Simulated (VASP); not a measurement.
**A VASP study of MoS2 (r2SCAN): structure first, properties next**

What structure and properties does r2SCAN give MoS2, and how near are they to the measured ones? The steps: full relaxation (r2SCAN), second relaxation, single point with fields (r2SCAN), band structure (r2SCAN), total and projected DOS (r2SCAN), zone-centre phonons (r2SCAN), elastic constants (r2SCAN), optical spectrum (r2SCAN), independent-particle dielectric function (r2SCAN), bands along the symmetry lines (r2SCAN + SOC) and band structure (r2SCAN), changed input. Left out of this account: 1 further run (core levels: core levels are not valid at this level). The start is a cell from a database of measured crystal structures.

Main program and level: VASP 6.6.1; r2SCAN; plane waves and PAW (Mo_sv, S), in the first sound run; inputs show where later runs differ.

The experiments to compare with:

For MoS2, 2H (literature value), “Pressure coefficients for direct optical transitions in MoS2, MoSe2, WS2, and WSe2 crystals and semiconductor to metal transitions” (2016, pmc:4877596) quotes earlier work: lattice constant c (c, literature experiment) 12.32 Å [literature value; a second literature value of 12.30 is listed beside it].

For MoS2, 2H (natural single crystal, c-axis oriented, backscattering), “Multiwavelength excitation Raman Scattering Analysis of bulk and 2 dimensional MoS2: Vibrational properties of atomically thin MoS2 layers” (2015, arxiv:1506.03228) gives, by multiwavelength Raman scattering: Raman mode (E2g^2 at Gamma (low-frequency interlayer shear mode)) 32 cm⁻¹ [scale corrected to Si line at 520 cm-1]; Raman mode (E2g^1 at Gamma) 382.9 cm⁻¹ [scale corrected to Si line at 520 cm-1]; Raman mode (A1g at Gamma) 408.1 cm⁻¹ [scale corrected to Si line at 520 cm-1].

For MoS2, 2H hexagonal (bulk 2H-MoS2, 300 K), “A Comprehensive Multiphonon Spectral Analysis in MoS2” (2014, arxiv:1408.6748) quotes earlier work: infrared mode (E1u(Gamma)) 384 cm⁻¹ [Polar mode; TO or LO not stated]; infrared mode (A2u(Gamma)) 470 cm⁻¹ [Polar mode; TO or LO not stated].

For MoS2, 2H (exfoliated bulk crystal; literature density and refractive index used), “Tuning thermal conductivity in molybdenum disulfide by electrochemical intercalation” (2016, pmc:5078741) gives, by picosecond interferometry: elastic constant C33 (C33) 52 GPa.

Report form: the programs' logs are mostly left out.

The database entry behind the starting cell differs from later determinations by our own check (about 0.3 % long), so it need not match the best structure at ambient conditions.

## Step 1: The structure

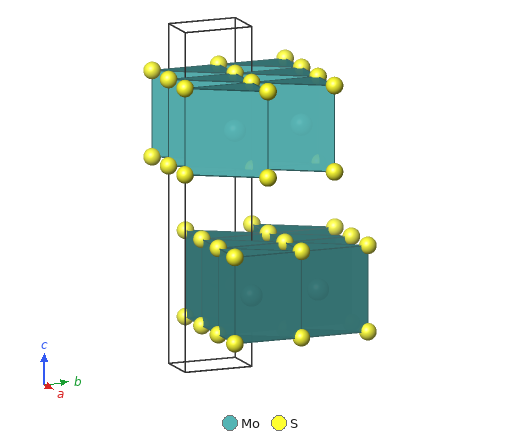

The starting structure, seen slightly off an axis (molybdenum teal, sulfur yellow). 3×2×1 cells are drawn. Some periodic images of atoms are drawn too.

## Step 2: Full relaxation (r2SCAN)

The start need not lie at this functional's minimum. ISIF = 3 frees volume, shape and positions, and EDIFFG sets the threshold on forces and stress at which the search stops. r2SCAN adds the kinetic-energy density, costs more than a GGA and is run with LASPH.

INCAR

```
SYSTEM = MoS2
PREC = Accurate
ENCUT = 400
EDIFF = 1E-06
NELM = 100
ISMEAR = 0
SIGMA = 0.05
LREAL = .FALSE.
ALGO = Normal
METAGGA = R2SCAN
LASPH = .TRUE.
NBANDS = 32
LORBIT = 11
LWAVE = .FALSE.
LCHARG = .FALSE.
KPAR = 4
IBRION = 2
NSW = 60
ISIF = 3
EDIFFG = -0.01
```

POSCAR

```
MoS2
1.0
    3.1690000000      0.0000000000      0.0000000000
   -1.5845000000      2.7444345046      0.0000000000
    0.0000000000      0.0000000000     12.3240000000
Mo S
2 4
Direct
    0.3333333333      0.6666666667      0.2500000000
    0.6666666667      0.3333333333      0.7500000000
    0.3333333333      0.6666666667      0.6230000000
    0.6666666667      0.3333333333      0.1230000000
    0.3333333333      0.6666666667      0.8770000000
    0.6666666667      0.3333333333      0.3770000000
```

KPOINTS

```
Automatic mesh
0
Gamma
8 8 2
0 0 0
```

PAW data sets: Mo_sv and S (PBE family, release 64).

Command:

```console
$ mpirun -np 4 vasp_std
```

It took 16 min on 4 MPI ranks of AMD EPYC 7R43, shared host; peak memory 0.85 GiB; 62 min of CPU time.

The gap is read on the k-mesh alone, so it is an upper bound where the band edges lie off the mesh. The bonds form layers, held to each other by dispersion, which r2SCAN holds only at short range, so the spacing between them may come out too wide. The PAW data sets were made with PBE, which is usual practice but a small mismatch for other functionals. The run keeps the 24 symmetry operations of its start, so it cannot find a distortion of lower symmetry.

Relaxation path:

```csv
step,energy less that of the first step (eV),largest force (eV/Å),pressure (GPa),volume (Å³)
1,0.0000,0.2388,0.57,107.18
2,-0.0097,0.0645,0.32,108.16
3,-0.0098,0.0531,0.31,108.23
4,-0.0148,0.1198,-0.37,109.13
5,-0.0169,0.1971,-1.13,110.18
6,-0.0188,0.1808,-1.02,110.28
7,-0.0234,0.1312,-0.70,110.55
8,-0.0287,0.0312,-0.01,111.10
9,-0.0245,0.1793,1.44,112.17
10,-0.0295,0.0407,0.45,111.43
11,-0.0295,0.0353,0.41,111.40
12,-0.0300,0.0113,0.22,111.73
13,-0.0302,0.0217,-0.03,112.21
14,-0.0302,0.0148,0.02,112.12
15,-0.0302,0.0099,0.01,112.17
```

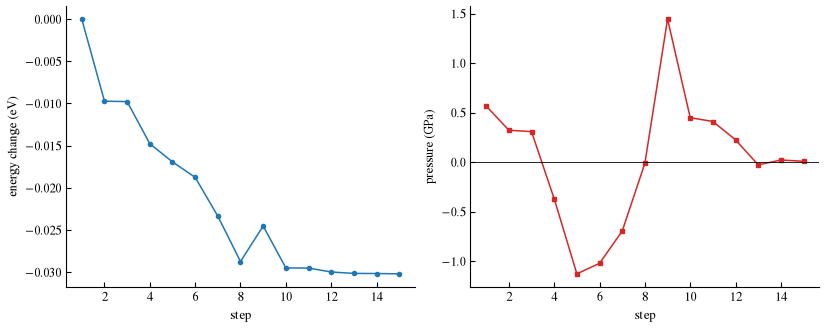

Energy and pressure along the relaxation.

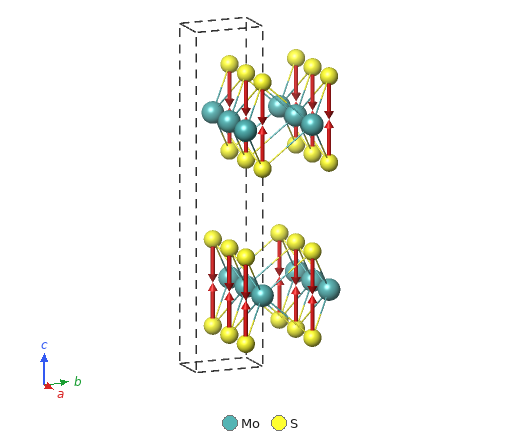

Displacements in the relaxation, exaggerated, measured against the changing cell; the longest in the cell stands for 0.07 Å. 3×2×1 cells are drawn.

```
conventional cell, symmetrised  before   after  change
                         a (Å)   3.169   3.182  +0.4 %
                         b (Å)   3.169   3.182  +0.4 %
                         c (Å)  12.324  12.792  +3.8 %
              volume (Å³/atom)   17.86   18.70  +4.7 %
```

The atoms that moved most (Å, as changes of fractional coordinates times the final cell):

```csv
atom,dx,dy,dz,length
S3,0.000,0.000,0.071,0.071
S5,0.000,0.000,-0.071,0.071
S6,0.000,0.000,-0.071,0.071
S4,0.000,0.000,0.071,0.071
```

Final coordinates:

```xyz
6
Lattice="3.1821 0.0000 0.0000 -1.5910 2.7557 0.0000 0.0000 0.0000 12.7919" Properties=species:S:1:pos:R:3 pbc="T T T"
Mo    0.0000    1.8372    3.1980
Mo    1.5910    0.9186    9.5940
S     0.0000    1.8372    8.0405
S     1.5910    0.9186    1.6446
S     0.0000    1.8372   11.1474
S     1.5910    0.9186    4.7514
```

This step gave:

```yaml
electrons: 52
bands: 32
irreducible_k_points: 20
symmetry_operations: 24
free_energy_toten: -90.0695 eV
fermi_energy: 7.029 eV
pressure: 0.007592 GPa
metallic: no
valence_top_at_k: 0, 0, 0
conduction_bottom_at_k: 0.25, 0.125, 0
least_direct_gap_at_k: 0.375, 0.25, 0
scf_cycles_over_all_ionic_steps: 124
gap_on_the_k_mesh: 1.280 eV
least_direct_gap_on_the_k_mesh: 2.040 eV
```

It ends with a largest force of 0.010 eV/Å and a pressure of 0.01 GPa. The volume lies +4.7 % from that of the database's start.

## Step 3: Second relaxation

A relaxation keeps the plane waves of the cell it began with, so it is repeated from the new cell, on a basis made for it.

INCAR is that of step 2.

POSCAR

```
MoS2
1.0
    3.1820585831      0.0000000000      0.0000000000
   -1.5910292916      2.7557435693      0.0000000000
    0.0000000000      0.0000000000     12.7919415260
Mo S
2 4
Direct
    0.3333333333      0.6666666667      0.2500000000
    0.6666666667      0.3333333333      0.7500000000
    0.3333333333      0.6666666667      0.6285634122
    0.6666666667      0.3333333333      0.1285634122
    0.3333333333      0.6666666667      0.8714365878
    0.6666666667      0.3333333333      0.3714365878
```

KPOINTS is that of step 2.

Command:

```console
$ mpirun -np 4 vasp_std
```

Run time: 2.9 min. Hardware: 4 MPI ranks; peak memory 0.84 GiB.

Little changed from the start: no atom moved by 0.005 Å and no cell edge by 0.1 %.

Numbers from this step:

```yaml
free_energy_toten: -90.0799 eV
fermi_energy: 7.037 eV
pressure: -0.009912 GPa
scf_cycles_over_all_ionic_steps: 22
gap_on_the_k_mesh: 1.279 eV
least_direct_gap_on_the_k_mesh: 2.036 eV
```

It ends with a largest force of 0.007 eV/Å and a pressure of -0.01 GPa. The volume moved by only 0.07 %, so the volume is settled.

## Step 4: Single point with fields (r2SCAN)

The relaxed cell gets a fresh self-consistent run, on a basis set for its own volume, to fix the density and to check the remaining stress.

Changes to INCAR since step 3:

```diff
@@ -14,7 +14,5 @@
 LWAVE = .FALSE.
-LCHARG = .FALSE.
-KPAR = 4
-IBRION = 2
-NSW = 60
-ISIF = 3
-EDIFFG = -0.01
+LCHARG = .TRUE.
+ISIF = 2
+LELF = .TRUE.
+LVHAR = .TRUE.
```

POSCAR

```
MoS2
1.0
    3.1832383892      0.0000000000      0.0000000000
   -1.5916191946      2.7567653113      0.0000000000
    0.0000000000      0.0000000000     12.7917715118
Mo S
2 4
Direct
    0.3333333333      0.6666666667      0.2500000000
    0.6666666667      0.3333333333      0.7500000000
    0.3333333333      0.6666666667      0.6286035896
    0.6666666667      0.3333333333      0.1286035896
    0.3333333333      0.6666666667      0.8713964104
    0.6666666667      0.3333333333      0.3713964104
```

KPOINTS is that of step 3.

Command:

```console
$ mpirun -np 4 vasp_std
```

The job ended after 76 s (4 MPI ranks; peak memory 0.49 GiB).

This step gave:

- SCF cycles: 15
- free energy (TOTEN): -90.0800 eV
- Fermi energy: 7.046 eV
- pressure: -0.009987 GPa

Valence electrons inside each PAW sphere by angular momentum. Sphere charges, by row:

```
atom  s (e)  p (e)  d (e)  tot (e)
 Mo1  2.284  6.221  3.904    12.41
 Mo2  2.284  6.221  3.904    12.41
  S3  1.355  2.365      0     3.72
  S4  1.355  2.365      0     3.72
  S5  1.355  2.365      0     3.72
  S6  1.355  2.365      0     3.72
```

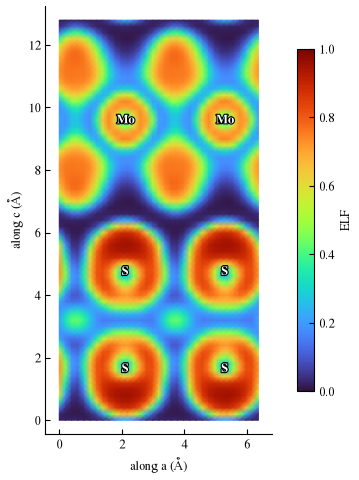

ELF in the ac plane at fractional y = 0.333, with atoms of Mo and S within 0.2 Å of it. It is the smooth field of the valence electrons, not physical close to the nuclei.

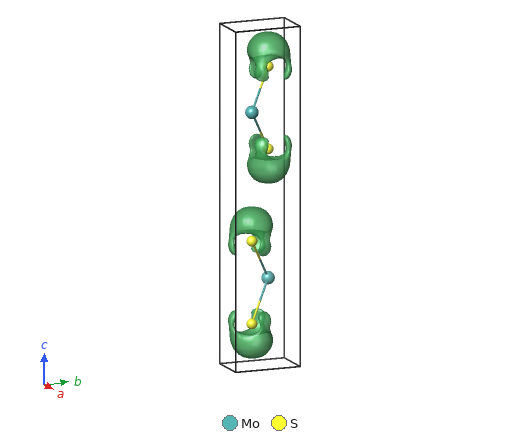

Surface of ELF = 0.85.

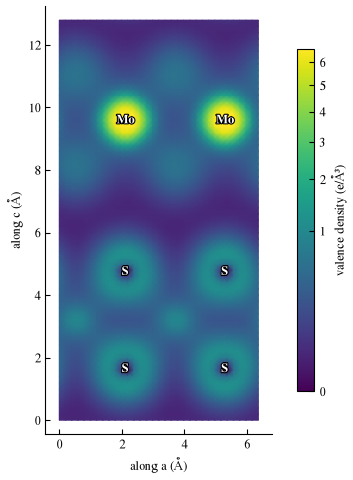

Valence density in the ac plane at fractional y = 0.333, with atoms of Mo and S within 0.2 Å of it. It is the smooth field of the valence electrons, not physical close to the nuclei. The colour scale is stretched toward low values.

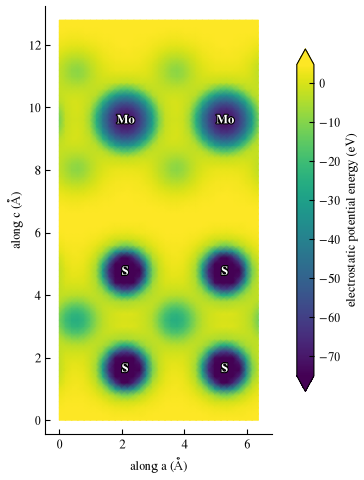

Electrostatic potential energy in the ac plane at fractional y = 0.333, with atoms of Mo and S within 0.2 Å of it. With pseudopotentials it is smooth inside the atoms' cores, unlike the true potential.

In this run the pressure is -0.01 GPa, small enough to go on.

## Step 5: Band structure (r2SCAN)

Levels along the symmetry lines show where the bands peak and cross; KPOINTS_OPT computes them in the converged potential.

INCAR

```
SYSTEM = MoS2
PREC = Accurate
ENCUT = 400
EDIFF = 1E-06
NELM = 100
ISMEAR = 0
SIGMA = 0.05
LREAL = .FALSE.
ALGO = Normal
METAGGA = R2SCAN
LASPH = .TRUE.
NBANDS = 42
LORBIT = 11
LWAVE = .FALSE.
LCHARG = .FALSE.
KPAR = 4
```

POSCAR is that of step 4.

KPOINTS is that of step 4.

KPOINTS_OPT

```
Line mode
16
Line-mode
Reciprocal
  0.00000000   0.00000000   0.00000000 GAMMA
  0.50000000   0.00000000   0.00000000 M

  0.50000000   0.00000000   0.00000000 M
  0.33333333   0.33333333   0.00000000 K

  0.33333333   0.33333333   0.00000000 K
  0.00000000   0.00000000   0.00000000 GAMMA

  0.00000000   0.00000000   0.00000000 GAMMA
  0.00000000   0.00000000   0.50000000 A

  0.00000000   0.00000000   0.50000000 A
  0.50000000   0.00000000   0.50000000 L

  0.50000000   0.00000000   0.50000000 L
  0.33333333   0.33333333   0.50000000 H

  0.33333333   0.33333333   0.50000000 H
  0.00000000   0.00000000   0.50000000 A

  0.50000000   0.00000000   0.50000000 L
  0.50000000   0.00000000   0.00000000 M

  0.33333333   0.33333333   0.00000000 K
  0.33333333   0.33333333   0.50000000 H
```

Command:

```console
$ mpirun -np 4 vasp_std
```

Run time: 5.7 min. Hardware: 4 MPI ranks; peak memory 0.91 GiB; 23 min of CPU time.

Spin-orbit coupling is off here; it would split degenerate levels.

Numbers from this step:

- SCF cycles: 14
- bands: 42
- Fermi energy: 7.037 eV
- pressure: -0.004782 GPa
- least gap on mesh and path: 1.136 eV
- least direct gap on mesh and path: 1.728 eV
- conduction bottom at k: 0.3333, 0.3333, 0
- least direct gap at k: 0.3333, 0.3333, 0

Electronic bands along the path, in eV, zero at the valence-band top; v1 is the highest filled band, c1 the lowest empty one:

```
    point     v4     v3     v2     v1    c1    c2    c3    c4
        Γ  -2.25  -1.48  -0.96   0.00  2.32  2.32  2.33  2.33
        M  -1.79  -1.68  -1.31  -1.24  1.75  1.78  2.20  2.39
        K  -2.82  -2.82  -0.70  -0.59  1.14  1.14  2.29  3.06
        Γ  -2.25  -1.48  -0.96   0.00  2.32  2.32  2.33  2.33
        A  -2.27  -2.27  -0.28  -0.28  2.32  2.32  2.32  2.32
        L  -1.73  -1.73  -1.27  -1.27  1.77  1.77  2.30  2.30
        H  -2.91  -2.91  -0.65  -0.65  1.14  1.14  2.64  2.64
        A  -2.27  -2.27  -0.28  -0.28  2.32  2.32  2.32  2.32
jump to L  -1.73  -1.73  -1.27  -1.27  1.77  1.77  2.30  2.30
        M  -1.79  -1.68  -1.31  -1.24  1.75  1.78  2.20  2.39
jump to K  -2.82  -2.82  -0.70  -0.59  1.14  1.14  2.29  3.06
        H  -2.91  -2.91  -0.65  -0.65  1.14  1.14  2.64  2.64
```

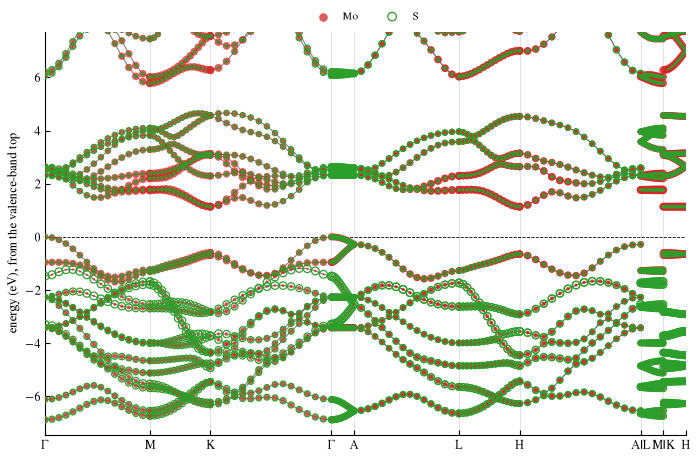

Electronic bands along the path; dots are coloured as in the legend, and their area grows with the weight.

The path lowers the gap by 0.14 eV against the mesh alone, so a band edge lies off the mesh.

## Step 6: Total and projected DOS (r2SCAN)

Here the states are counted by energy and projected on the atoms. The mesh is finer than in the run before.

Changes to INCAR since step 5:

```diff
@@ -5,3 +5,3 @@
 NELM = 100
-ISMEAR = 0
+ISMEAR = -5
 SIGMA = 0.05
@@ -16 +16,2 @@
 KPAR = 4
+NEDOS = 2001
```

POSCAR is that of step 5.

KPOINTS

```
Automatic mesh
0
Gamma
12 12 3
0 0 0
```

Command:

```console
$ mpirun -np 4 vasp_std
```

Run time: 2.4 min. Hardware: 4 MPI ranks; peak memory 0.95 GiB.

This step gave:

| Quantity | Value |
| --- | --- |
| irreducible k-points | 38 |
| free energy (TOTEN) | -90.0805 eV |
| Fermi energy | 6.743 eV |
| pressure | -0.007030 GPa |
| gap on the k-mesh | 1.136 eV |
| least direct gap on the k-mesh | 1.728 eV |

The density of states has structure finer than the step of the table below, so its rows give means over 1 eV, whole bins alone (the curve runs from -12.0 to 2.51 eV). Peaks (eV: height): total -3.9: 13.0, -1.4: 13.5, 1.8: 17.6, 2.3: 10.9; Mo d -3.9: 3.88, -1.4: 7.49, 1.8: 12.1, 2.1: 6.20; S p -3.9: 4.69, -2.8: 3.79, -2.7: 3.54, -2.5: 3.95; Mo p -4.6: 0.184, -3.9: 0.184, -2.5: 0.205, -2.1: 0.197; S s -4.6: 0.416, -2.5: 0.139, -1.4: 0.123, 2.1: 0.147.

States under -12.0 eV and over 2.5 eV are left out. The density of states by energy, zero at the valence-band top; means over each step; values in states/eV/cell:

| energy (eV) | total | Mo d | S p | Mo p | S s | Mo s |
| --- | --- | --- | --- | --- | --- | --- |
| -8 | 0 | 0 | 0 | 0 | 0 | 0 |
| -7 | 0.335 | 0.0428 | 0.102 | 0.00312 | 0.00535 | 0.0262 |
| -6 | 5.19 | 1.06 | 1.65 | 0.0726 | 0.0508 | 0.180 |
| -5 | 4.28 | 0.835 | 1.42 | 0.0807 | 0.145 | 0.126 |
| -4 | 5.36 | 1.49 | 1.86 | 0.0775 | 0.0775 | 0.0674 |
| -3 | 4.79 | 1.32 | 1.77 | 0.0967 | 0.0445 | 0.0179 |
| -2 | 4.05 | 0.586 | 1.84 | 0.125 | 0.0474 | 0.00961 |
| -1 | 3.94 | 2.12 | 0.680 | 0.0490 | 0.0303 | 0.0226 |
| 0 | 0.124 | 0.0666 | 0.0251 | 2.0e-4 | 0.00251 | 0.00240 |
| 1 | 0.792 | 0.488 | 0.0964 | 0.00391 | 0.00734 | 0.00986 |
| 2 | 8.00 | 4.78 | 1.36 | 0.0448 | 0.0731 | 0.0462 |

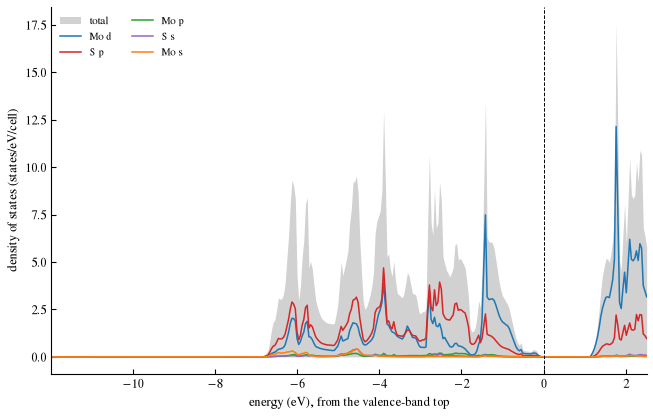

Density of states, plotted against energy.

The gap on this mesh is 1.14 eV. In the top eV of the valence band the largest shares in the PAW spheres are Mo d 57 % and S p 17 %; in the lowest eV of the conduction band, Mo d 62 % and S p 15 %. The rest lies in smaller channels or between the spheres.

## Step 7: Zone-centre phonons (r2SCAN)

Zone-centre modes test whether the atoms sit at a minimum within this cell. IBRION = 6 takes the force constants from differences of forces between displaced cells, so the forces must be tight.

INCAR

```
SYSTEM = MoS2
PREC = Accurate
ENCUT = 400
EDIFF = 1E-08
NELM = 100
ISMEAR = 0
SIGMA = 0.05
LREAL = .FALSE.
ALGO = Normal
METAGGA = R2SCAN
LASPH = .TRUE.
NBANDS = 32
LORBIT = 11
LWAVE = .FALSE.
LCHARG = .FALSE.
KPAR = 4
IBRION = 6
NFREE = 2
POTIM = 0.015
ISIF = 2
NSW = 1
```

POSCAR is that of step 6.

KPOINTS

```
Automatic mesh
0
Gamma
8 8 2
0 0 0
```

Command:

```console
$ mpirun -np 4 vasp_std
```

Elapsed: 14 min, on 4 MPI ranks; peak memory 1.4 GiB.

The last energy, forces, stress and levels in OUTCAR belong to the last displaced cell, not to the cell of POSCAR.

Numbers from this step:

| Property | Result |
| --- | --- |
| bands | 32 |
| irreducible k-points | 20 |
| pressure of the cell | -0.008964 GPa |
| largest force of the cell | 0.007018 eV/Å |

Transverse limit, no LO-TO splitting. Modes at Γ, with each element's share of the kinetic energy:

| mode | frequency (cm⁻¹) | symmetry | Mo % | S % |
| --- | --- | --- | --- | --- |
| 1 | 0.0 | acoustic | 60 | 40 |
| 2 | 0.0 | acoustic | 60 | 40 |
| 3 | 0.0 | acoustic | 60 | 40 |
| 4 | 23.9 | E2g | 60 | 40 |
| 5 | 23.9 | E2g | 60 | 40 |
| 6 | 41.0 | Bg | 61 | 39 |
| 7 | 283.0 | E2u | 0 | 100 |
| 8 | 283.0 | E2u | 0 | 100 |
| 9 | 284.5 | E1g | 0 | 100 |
| 10 | 284.5 | E1g | 0 | 100 |
| 11 | 381.8 | E1u | 40 | 60 |
| 12 | 381.8 | E1u | 40 | 60 |
| 13 | 381.9 | E2g | 40 | 60 |
| 14 | 381.9 | E2g | 40 | 60 |
| 15 | 408.5 | Bu | 0 | 100 |
| 16 | 411.7 | A1g | 0 | 100 |
| 17 | 468.3 | A2u | 40 | 60 |
| 18 | 470.6 | Bg | 40 | 60 |

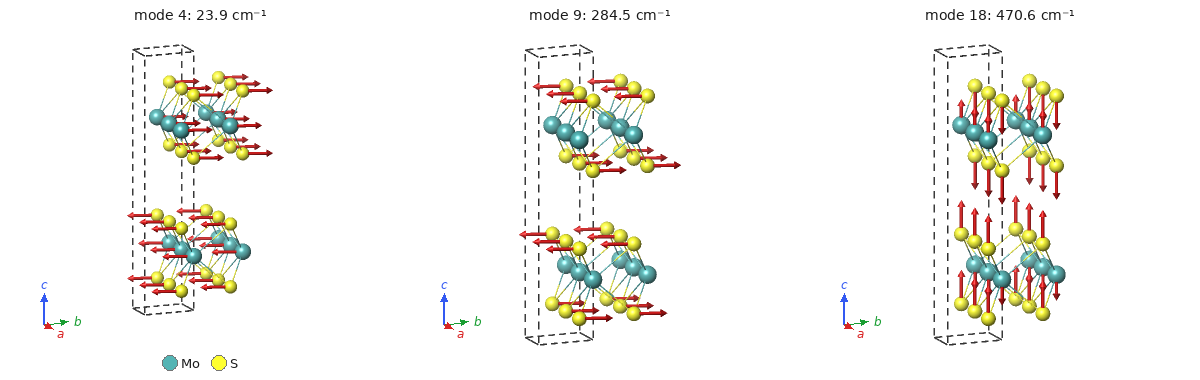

Displacement patterns of modes 4, 9 and 18 at Γ; arrows are exaggerated. 3×2×1 cells are drawn.

The three acoustic modes come out at zero, and all others are real. By the characters of their eigenvectors the optical modes sort into (cm⁻¹) Raman active: E2g 24, E1g 284, E2g 382, A1g 412; infrared active: E1u 382, A2u 468; silent: Bg 41, E2u 283, Bu 409, Bg 471. B labels carry no number here, since it depends on the setting of the axes. With a centre of inversion no mode is active in both.

(Continued in part 2 of 2.)

[Lines on the potential files, build, host, timing and source positions are cut from VASP's logs without a mark.]

[Logs are printed without paths, hosts, clocks, repeated set-up lines and the standing remarks that a program may print on its own settings, such as how far it seeks lower states.]

[Hosts, paths, dates, database ids (printed as entryN), source tags and the programs' standing remarks are cut or masked in the printed files.]

[A measured line is paired with the nearest computed mode of its activity, which favours agreement.]

[In band tables of VASP the shares of atoms and orbitals are scaled to a sum of 1 inside the atoms' spheres.]
